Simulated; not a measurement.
# Electron bands of InSe

A single layer of InSe with a hexagonal cell, 5.4 Å from its lowest to its highest nuclei, with a = 4.083 Å in the plane. The plot shows bands calculated with the PBE functional (a plane-wave cutoff of 420 eV and 8 × 8 × 1 k-points). Zero is the top of the valence band.

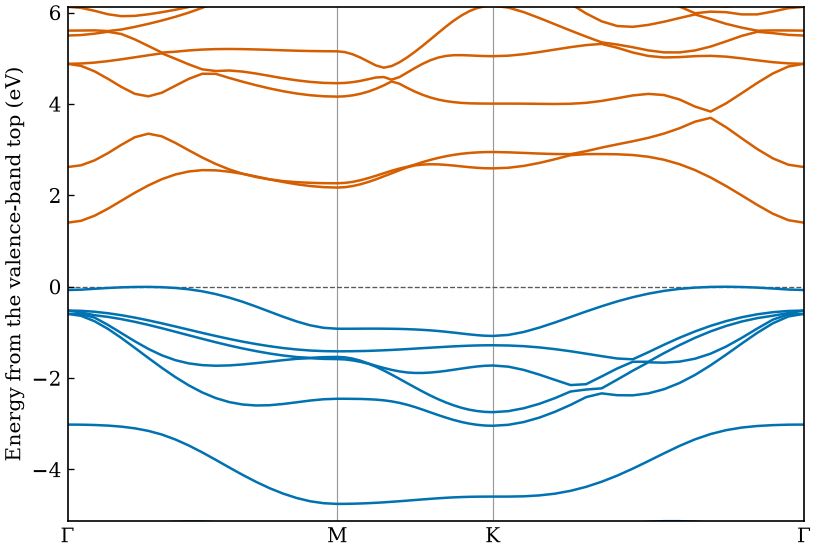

**Where on the path does the valence band peak?** Between Γ and K (about 25 % of the way from Γ). Another maximum, between Γ and M (about 30 % of the way from Γ), lies only 3 meV lower.

**Where does the lowest empty state lie?** At Γ.

**Is the gap on this path direct, and how large is it?** Indirect, 1.40 eV; the smallest vertical gap is 1.47 eV.

Gaps from PBE tend to fall short of measured ones, often by a third or more. Spin–orbit coupling is left out.

Cost of the run (SCF and bands, PBE, InSe, 4 atoms, k-mesh 8×8×1, cutoff 420 eV): 5.8 s of wall time on 4 threads of Intel Xeon Platinum 8488C (Sapphire Rapids), shared host.
